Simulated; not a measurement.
## Collinear magnetic orders of CrFeCoNi

A self-consistent run ends on one state, which hangs on the start. Several orders of CrFeCoNi are therefore started and their energies compared.

Program: an electronic-structure code. Level of theory: PBEsol; plane-wave spin-polarised DFT, collinear, default PAW files, self-consistent single point. Results are calculated unless marked as measured.

**1. The structure**

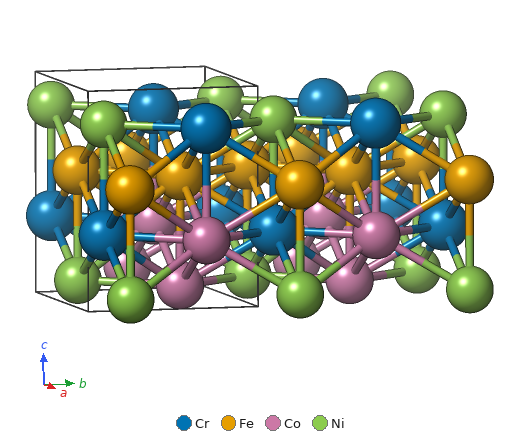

The starting structure, seen slightly off an axis (chromium blue, iron orange, cobalt pink, nickel green). 2×2×1 cells are drawn. Some periodic images of atoms are drawn too.

**2. Start 1: ferro ++++++++**

A self-consistent run from these starting moments shows which magnetic state they lead to.

All moments start parallel, the simplest order.

File input.yaml:

```yaml
crystal:
  lattice:
    - [4.37047, 0.0, 0.0]
    - [0.0, 4.012566, 0.0]
    - [-0.032491, 0.0, 5.040126]
  atoms:
    - { symbol: Cr, position: [0.302737, 0.0, 0.373724], spin: 2.5 }
    - { symbol: Cr, position: [0.629626, 0.5, 0.876125], spin: 2.5 }
    - { symbol: Fe, position: [0.136183, 0.5, 0.618006], spin: 2.8 }
    - { symbol: Fe, position: [0.79351, 0.0, 0.623286], spin: 2.8 }
    - { symbol: Co, position: [0.63743, 0.5, 0.369153], spin: 2.0 }
    - { symbol: Co, position: [0.130749, 0.5, 0.120053], spin: 2.0 }
    - { symbol: Ni, position: [0.802215, 0.0, 0.125789], spin: 1.0 }
    - { symbol: Ni, position: [0.296887, 0.0, 0.87595], spin: 1.0 }
magnetization:
  spin_polarized: true
kpoints:
  mp_grid: { grid: [8, 10, 8] }
hamiltonian:
  xc: pbesol
scf:
  occupations: { method: fermi_dirac, width: 0.05 }
checkpoint:
  write: ground.run
  compress: false
  write_wavefunctions: false
  write_every: 100000
```

The run is started by

```console
> dft run input.yaml --threads 4 --pin off --max-ram 8192MiB --backend cpu --events-out ev --progress --plain --runs-dir out
```

Numbers of over 12 decimals in the logs are rounded to 6 here.

The log of the run:

```text
Engine: dft, x86_64-unknown-linux-gnu
Pseudopotentials: kind: paw
Pseudopotential: Cr, paw, valence charge 14, recommended cutoff 420 eV (normal), Cr.paw
Pseudopotential: Fe, paw, valence charge 16, recommended cutoff 420 eV (normal), Fe.paw
Pseudopotential: Co, paw, valence charge 17, recommended cutoff 420 eV (normal), Co.paw
Pseudopotential: Ni, paw, valence charge 18, recommended cutoff 420 eV (normal), Ni.paw
Functional definition: PBEsol
  exchange = pbesol_x
  correlation = pbesol_c
Crystal: 8 atoms, lattice volume = 88.388 Å³
Basis set: ecut = 420 eV, 1715 PW (Γ)
Bands: 88, of which v1, the nominal top of the filled ones, is band 65 counted from 1 (64 counted from 0)
Symmetry: 2 space group operations
Space group: Pm (ITA 6), of the structure as read, at distance tolerance 4.5e-5 Å
Magnetic group: BNS 6.18 (UNI 25), of the structure as read, at distance tolerance 4.5e-5 Å
k-points: 204 of 640 (time reversal used)
Non-local potential: Cr, projectors of the file, l = 0: 3, l = 1: 2, l = 2: 3, l = 3: 1
Non-local potential: Fe, projectors of the file, l = 0: 3, l = 1: 2, l = 2: 3, l = 3: 1
Non-local potential: Co, projectors of the file, l = 0: 3, l = 1: 2, l = 2: 3, l = 3: 1
Non-local potential: Ni, projectors of the file, l = 0: 3, l = 1: 2, l = 2: 3, l = 3: 1
PAW form: soft (Blöchl's): semilocal exchange-correlation on the pseudo side does not see the compensation charge
PAW frozen core: Cr, regenerated for the run's functional, and the local potential with it (the file was generated under x = pbe(κ = 0.804, μ = 0.219515), c = pbe(β = 0.066725))
PAW frozen core: Fe, regenerated for the run's functional, and the local potential with it (the file was generated under x = pbe(κ = 0.804, μ = 0.219515), c = pbe(β = 0.066725))
PAW frozen core: Co, regenerated for the run's functional, and the local potential with it (the file was generated under x = pbe(κ = 0.804, μ = 0.219515), c = pbe(β = 0.066725))
PAW frozen core: Ni, regenerated for the run's functional, and the local potential with it (the file was generated under x = pbe(κ = 0.804, μ = 0.219515), c = pbe(β = 0.066725))
PAW one-centre angular grid: Cr, 590 points (default); XC on 64 Gauss nodes
PAW one-centre angular grid: Fe, 590 points (default); XC on 64 Gauss nodes
PAW one-centre angular grid: Co, 590 points (default); XC on 64 Gauss nodes
PAW one-centre angular grid: Ni, 590 points (default); XC on 64 Gauss nodes
Initial density: superposition of atomic densities (chi_scale 0.1, normalization cell)
Starting moments: Σ|m| = 16.6 μB on 8 of 8 sites
Initial wavefunctions: pseudopotential atomic-orbital guess
Functional: x = pbesol(κ = 0.804, μ = 0.123457), c = pbesol(β = 0.046)
SCF iter   1: F=—  HF=-37398.679365 eV  |F-HF|=—  |Δ(HF+E_count)|=         —  Δρ=2.54e-1 (↑2.54e-1 ↓9.60e-2)  dr2=2.98e1  dr2_m=2.22e1  M=4.051 μB ∫|m|=4.952 μB  β_m=0.30  ethr=3.10e-3  ⟨swp⟩=4.8  Hψ=106578  notcnv=0  defer=577
Mixer restart at iter 1: flushing history
preconditioner: auto → Kerker (q_TF=auto, 2.909 Å⁻¹)  [metal: Δε(μ)=0.001 eV  Ē_g=7.556 eV  σ=0.050 eV  W_gap=0.00  n_scr=34 (ndim 8)  ℏωp=32.1 eV  f_vac=0.000  D(μ)=8.26/eV (n_scr^D=102)]
spin=Collinear: Kerker preconditioning applied to the charge; magnetization (m = ρ↑ − ρ↓) channel mixes plain (no charge-response kernel on spin).
SCF iter   2: F=—  HF=-37390.682432 eV  |F-HF|=—  |Δ(HF+E_count)|=    8.00e0  Δρ=1.53e-1 (↑1.53e-1 ↓8.72e-2)  dr2=1.11e1  dr2_m=1.06e1  M=4.156 μB ∫|m|=5.811 μB  β_m=0.53  ethr=3.10e-3  ⟨swp⟩=3.1  Hψ=66461  notcnv=0  defer=3947
SCF iter   3: F=—  HF=-37392.450226 eV  |F-HF|=—  |Δ(HF+E_count)|=    1.77e0  Δρ=6.36e-2 (↑6.36e-2 ↓6.15e-2)  dr2=2.41e0  dr2_m=2.13e0  M=3.074 μB ∫|m|=7.171 μB  β_m=0.56  ethr=3.10e-3  ⟨swp⟩=3.1  Hψ=70231  notcnv=0  defer=3946
SCF iter   4: F=—  HF=-37392.061359 eV  |F-HF|=—  |Δ(HF+E_count)|=   3.89e-1  Δρ=4.55e-2 (↑3.39e-2 ↓4.55e-2)  dr2=1.89e0  dr2_m=6.86e-1  M=2.719 μB ∫|m|=7.950 μB  β_m=0.62  ethr=1.86e-3  ⟨swp⟩=3.3  Hψ=79356  notcnv=0  defer=3345
SCF iter   5: F=—  HF=-37392.128094 eV  |F-HF|=—  |Δ(HF+E_count)|=   6.67e-2  Δρ=2.76e-2 (↑2.76e-2 ↓2.02e-2)  dr2=6.84e-1  dr2_m=2.27e-1  M=2.483 μB ∫|m|=8.759 μB  β_m=0.61  ethr=1.45e-3  ⟨swp⟩=2.7  Hψ=61268  notcnv=0  defer=3338
SCF iter   6: F=—  HF=-37391.977069 eV  |F-HF|=—  |Δ(HF+E_count)|=   1.51e-1  Δρ=1.60e-2 (↑6.44e-3 ↓1.60e-2)  dr2=2.55e-1  dr2_m=5.89e-2  M=2.361 μB ∫|m|=9.054 μB  β_m=0.69  ethr=5.26e-4  ⟨swp⟩=2.6  Hψ=61800  notcnv=0  defer=3415
SCF iter   7: F=—  HF=-37391.997277 eV  |F-HF|=—  |Δ(HF+E_count)|=   2.02e-2  Δρ=5.13e-3 (↑5.13e-3 ↓4.41e-3)  dr2=5.23e-2  dr2_m=3.10e-3  M=2.454 μB ∫|m|=8.961 μB  β_m=0.69  ethr=1.96e-4  ⟨swp⟩=2.2  Hψ=54419  notcnv=0  defer=3418
SCF iter   8: F=—  HF=-37391.988282 eV  |F-HF|=—  |Δ(HF+E_count)|=   8.99e-3  Δρ=3.07e-3 (↑3.07e-3 ↓2.02e-3)  dr2=1.37e-2  dr2_m=9.30e-4  M=2.481 μB ∫|m|=8.949 μB  β_m=0.58  ethr=4.03e-5  ⟨swp⟩=2.0  Hψ=60278  notcnv=0  defer=3420
SCF iter   9: F=—  HF=-37391.988586 eV  |F-HF|=—  |Δ(HF+E_count)|=   3.04e-4  Δρ=2.14e-3 (↑2.14e-3 ↓1.19e-3)  dr2=2.17e-3  dr2_m=1.71e-3  M=2.467 μB ∫|m|=8.980 μB  β_m=0.79  ethr=1.05e-5  ⟨swp⟩=2.1  Hψ=53590  notcnv=0  defer=3431
[...]
SCF iter  11: F=—  HF=-37391.989505 eV  |F-HF|=—  |Δ(HF+E_count)|=   1.83e-4  Δρ=6.06e-4 (↑5.09e-4 ↓6.06e-4)  dr2=7.82e-4  dr2_m=1.51e-5  M=2.450 μB ∫|m|=9.018 μB  β_m=0.61  ethr=1.67e-6  ⟨swp⟩=2.1  Hψ=55946  notcnv=0  defer=3432
SCF iter  12: F=—  HF=-37391.989420 eV  |F-HF|=—  |Δ(HF+E_count)|=   8.46e-5  Δρ=4.28e-4 (↑2.81e-4 ↓4.28e-4)  dr2=2.10e-4  dr2_m=2.66e-5  M=2.448 μB ∫|m|=9.016 μB  β_m=0.53  ethr=6.02e-7  ⟨swp⟩=2.0  Hψ=59047  notcnv=0  defer=3431
SCF iter  13: F=—  HF=-37391.989404 eV  |F-HF|=—  |Δ(HF+E_count)|=   1.61e-5  Δρ=1.30e-4 (↑8.95e-5 ↓1.30e-4)  dr2=1.33e-5  dr2_m=4.89e-6  M=2.449 μB ∫|m|=9.019 μB  β_m=0.76  ethr=1.62e-7  ⟨swp⟩=2.2  Hψ=47845  notcnv=0  defer=3431
SCF iter  14: F=—  HF=-37391.989406 eV  |F-HF|=—  |Δ(HF+E_count)|=   1.44e-6  Δρ=1.37e-4 (↑5.05e-5 ↓1.37e-4)  dr2=1.85e-5  dr2_m=2.43e-6  M=2.449 μB ∫|m|=9.023 μB  β_m=0.76  ethr=1.02e-8  ⟨swp⟩=2.0  Hψ=47913  notcnv=0  defer=3431
SCF iter  15: F=—  HF=-37391.989407 eV  |F-HF|=—  |Δ(HF+E_count)|=   1.55e-6  Δρ=4.56e-5 (↑2.45e-5 ↓4.56e-5)  dr2=2.78e-6  dr2_m=1.80e-7  M=2.449 μB ∫|m|=9.024 μB  β_m=0.77  ethr=1.02e-8  ⟨swp⟩=2.0  Hψ=51059  notcnv=0  defer=3431
SCF iter  16: F=—  HF=-37391.989407 eV  |F-HF|=—  |Δ(HF+E_count)|=   1.97e-7  Δρ=2.26e-5 (↑2.26e-5 ↓2.14e-5)  dr2=9.87e-7  dr2_m=3.52e-8  M=2.449 μB ∫|m|=9.023 μB  β_m=0.65  ethr=2.14e-9  ⟨swp⟩=2.0  Hψ=60048  notcnv=0  defer=3431
SCF iter  17: F=—  HF=-37391.989407 eV  |F-HF|=—  |Δ(HF+E_count)|=   9.31e-8  Δρ=8.58e-6 (↑8.58e-6 ↓7.82e-6)  dr2=1.27e-7  dr2_m=8.93e-9  M=2.449 μB ∫|m|=9.023 μB  β_m=0.77  ethr=7.60e-10  ⟨swp⟩=2.0  Hψ=45430  notcnv=0  defer=3431
SCF iter  18: F=—  HF=-37391.989407 eV  |F-HF|=—  |Δ(HF+E_count)|=   9.52e-9  Δρ=3.45e-6 (↑3.14e-6 ↓3.45e-6)  dr2=2.81e-8  dr2_m=1.25e-9  M=2.449 μB ∫|m|=9.024 μB  β_m=0.70  ethr=9.74e-11  ⟨swp⟩=2.0  Hψ=50208  notcnv=0  defer=3431
SCF iter  19: F=—  HF=-37391.989407 eV  |F-HF|=—  |Δ(HF+E_count)|=   4.62e-9  Δρ=3.01e-6 (↑2.10e-6 ↓3.01e-6)  dr2=1.88e-8  dr2_m=1.02e-9  M=2.449 μB ∫|m|=9.024 μB  β_m=0.67  ethr=2.16e-11  ⟨swp⟩=2.0  Hψ=47142  notcnv=0  defer=3431
SCF iter  20: F=-37391.989407 eV  HF=-37391.989407 eV  |F-HF|=7.09e-8  |Δ(HF+E_count)|=   3.38e-9  Δρ=6.02e-6 (↑3.89e-6 ↓6.02e-6)  dr2=7.67e-8  dr2_m=1.35e-9  M=2.449 μB ∫|m|=9.023 μB  ethr=1.45e-11  ⟨swp⟩=1.0  Hψ=88061  notcnv=0
SCF 1 converged in 20 iterations: F = -37391.989407 eV  dr2 = 7.67e-8
  greatest PAW one-centre occupation: 1.001 electrons in one spin orbital (limit 2), on the Fe atom at site 3 (counted from 0), in its partial waves of l = 1
SCF converged after 20 iterations
Magnetization: 2.4494 μB (66.2247 up, 63.7753 down)
Absolute magnetization: 9.0242 μB (∫|ρ↑−ρ↓|, with the PAW one-centre terms)
Spin contamination: 2.0024 ħ² per cell (⟨S²⟩ above its minimum at these occupations)
Per-site moments (μB) at R_I (Å): [(-1.403206, 1.017341), (-1.436749, 1.022129), (1.794017, 1.017341), (1.793044, 1.020460), (0.780505, 1.015438), (0.925069, 1.016931), (0.165850, 1.015438), (0.194202, 1.016931)]
Free energy (F): -37391.989407 eV
Harris-Foulkes:  -37391.989407 eV  (|F-HF|=7.09e-8)
Internal energy: -37391.932693 eV  (E = F + TS)
E sigma→0 (E₀):  -37391.961050 eV
Entropy (-TS):   -0.056714 eV (-7.089 meV/atom)
Fermi energy:    18.851248 eV
--- Per-component energies (eV) ---
  E_band       = -1749.262294
  E_kinetic    = 2865.981348
  E_local      = -19162.509690  (includes V_loc(G=0)·N_el)
  E_nonlocal   = 2771.716126
  E_hartree    = 8073.027149
  E_xc         = -999.352438
  E_vxc        = -1290.266169  (∫ρ·V_xc dr)
  E_paw        = -11150.938221  (= ΣΔE_a)
  E_vpaw       = -3080.258355  (= ΣTr[D̂ρ^β])
  E_aug_tail   = 0.003364  (compensation charges beyond the density's cutoff)
  E_ewald      = -19791.310150
  E_core_change = 1.449819  (= ΣΔE_core)
  E_smearing   = -0.056714  (= −TS)
  E_closure    = 0.000000  (closes the sum)
  Σ components = -37391.989407   (vs F -37391.989407, Δ=0.00e0)
```

Run time: 3.9 min. Hardware: 4 threads of Intel Xeon Platinum 8259CL at 2.50GHz (Skylake/Cascade Lake), shared host; peak memory 2.5 GiB.

Reading the cycles: dr2 is the Hartree energy of the density residual (eV), the measure of convergence; HF is the Harris–Foulkes estimate of the energy, which meets the free energy F at convergence.

Site moment by atom:

```
atom  site moment (μB)
 Cr1             -1.40
 Cr2             -1.44
 Fe3              1.79
 Fe4              1.79
 Co5              0.78
 Co6              0.93
 Ni7              0.17
 Ni8              0.19
```

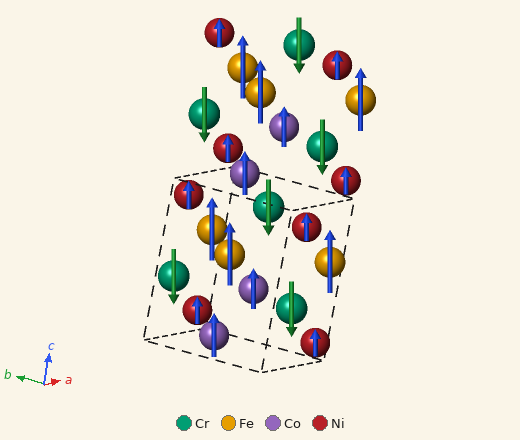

Site moment as arrows, the longest 1.79 μB. Up and down stand for the sign. Arrows give size and sign along the axis of quantisation, drawn up and down the page. Each arrow also spans its atom, so small moments look longer than they are. The two directions have two colours. 1×1×2 cells are drawn. Some periodic images of atoms are drawn too.

The run ends ferrimagnetic, with moments up to 1.79 μB; some typed moments turned over.

**3. Start 2: antiferro +−−++−+−**

Opposed moments come next; the k mesh has the same density, so that energies compare.

input.yaml, the sections that differ from step 2:

```yaml
crystal:
  lattice:
    - [4.37047, 0.0, 0.0]
    - [0.0, 4.012566, 0.0]
    - [-0.032491, 0.0, 5.040126]
  atoms:
    - { symbol: Cr, position: [0.302737, 0.0, 0.373724], spin: 2.5 }
    - { symbol: Cr, position: [0.629626, 0.5, 0.876125], spin: -2.5 }
    - { symbol: Fe, position: [0.136183, 0.5, 0.618006], spin: -2.8 }
    - { symbol: Fe, position: [0.79351, 0.0, 0.623286], spin: 2.8 }
    - { symbol: Co, position: [0.63743, 0.5, 0.369153], spin: 2.0 }
    - { symbol: Co, position: [0.130749, 0.5, 0.120053], spin: -2.0 }
    - { symbol: Ni, position: [0.802215, 0.0, 0.125789], spin: 1.0 }
    - { symbol: Ni, position: [0.296887, 0.0, 0.87595], spin: -1.0 }
# magnetization, kpoints, hamiltonian, scf, checkpoint: as in step 2
```

The log of the run:

```text
[...]
Crystal: 8 atoms, lattice volume = 88.388 Å³
Basis set: ecut = 420 eV, 1715 PW (Γ)
Bands: 88, of which v1, the nominal top of the filled ones, is band 65 counted from 1 (64 counted from 0)
Symmetry: 2 space group operations
[...]
k-points: 204 of 640 (time reversal used)
[...]
Starting moments: Σ|m| = 16.6 μB on 8 of 8 sites
Starting magnetic order: compensated ferrimagnet; no operation exchanges its spin sublattices
[...]
SCF iter   1: F=—  HF=-37398.494730 eV  |F-HF|=—  |Δ(HF+E_count)|=         —  Δρ=1.85e-1 (↑1.85e-1 ↓1.84e-1)  dr2=2.94e1  dr2_m=1.98e1  M=-0.207 μB ∫|m|=5.060 μB  β_m=0.30  ethr=3.10e-3  ⟨swp⟩=4.0  Hψ=106404  notcnv=0  defer=1746
[...]
SCF iter  26: F=-37391.989407 eV  HF=-37391.989407 eV  |F-HF|=2.41e-8  |Δ(HF+E_count)|=   1.04e-9  Δρ=3.36e-6 (↑3.36e-6 ↓1.82e-6)  dr2=2.52e-8  dr2_m=5.56e-10  M=-2.449 μB ∫|m|=9.023 μB  ethr=1.35e-11  ⟨swp⟩=1.0  Hψ=96727  notcnv=0
SCF 1 converged in 26 iterations: F = -37391.989407 eV  dr2 = 2.52e-8
[...]
WARN: the starting moments were not kept: 4 of 8 ended reversed and 4 kept their direction, counting a site from 0.1 μB. The largest reversed, site 3 (counted from 0, in the order of the report's site_moments_mub), started with +2.8 μB and closes at -1.8e0 μB in its sphere. The starting moments cancel, and the net magnetisation is 2.5e0 μB in size, over 0.1 of its absolute magnetisation of 9.0e0 μB. The SCF closed on [...]
SCF converged after 26 iterations
Magnetization: -2.4494 μB (63.7753 up, 66.2247 down)
Absolute magnetization: 9.0242 μB (∫|ρ↑−ρ↓|, with the PAW one-centre terms)
[...]
Per-site moments (μB) at R_I (Å): [(1.403197, 1.017341), (1.436736, 1.022129), (-1.794025, 1.017341), (-1.793051, 1.020460), (-0.780491, 1.015438), (-0.925069, 1.016931), (-0.165853, 1.015438), (-0.194196, 1.016931)]
Free energy (F): -37391.989407 eV
[...]
Internal energy: -37391.932693 eV  (E = F + TS)
E sigma→0 (E₀):  -37391.961050 eV
Entropy (-TS):   -0.056714 eV (-7.089 meV/atom)
Fermi energy:    18.851241 eV
[...]
```

Run time: 4.6 min. Hardware: 4 threads; peak memory 2.6 GiB.

Site moment by atom:

```
atom  site moment (μB)
 Cr1              1.40
 Cr2              1.44
 Fe3             -1.79
 Fe4             -1.79
 Co5             -0.78
 Co6             -0.93
 Ni7             -0.17
 Ni8             -0.19
```

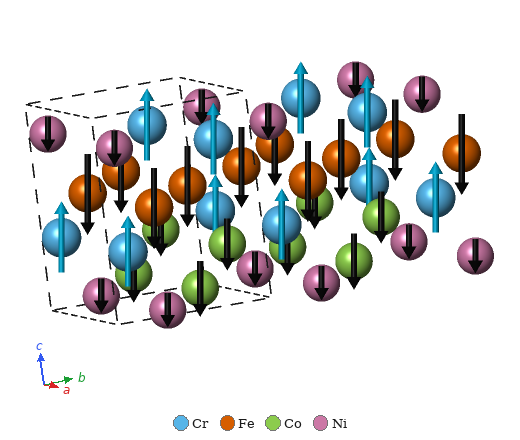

Site moment as arrows, the longest 1.79 μB. Up and down stand for the sign. Arrows give size and sign along the axis of quantisation, drawn up and down the page. Each arrow also spans its atom, so small moments look longer than they are. The two directions have two colours. 2×2×1 cells are drawn. Some periodic images of atoms are drawn too.

The run ends ferrimagnetic, with moments up to 1.79 μB; some typed moments turned over.

[end of part 1 of 2]

[Logs and program files are shortened in this print: banners, set-up blocks, solver, clock and traceback lines can be left out without a mark of their own.]

[Logs are printed without paths, hosts, clocks, repeated set-up lines and the standing remarks that a program may print on its own settings, such as how far it seeks lower states.]

[Hosts, paths, dates, database ids (printed as entryN), source tags and the programs' standing remarks are cut or masked in the printed files.]

[Where a cell is said to come from a database of computed structures, the database is the Materials Project.]
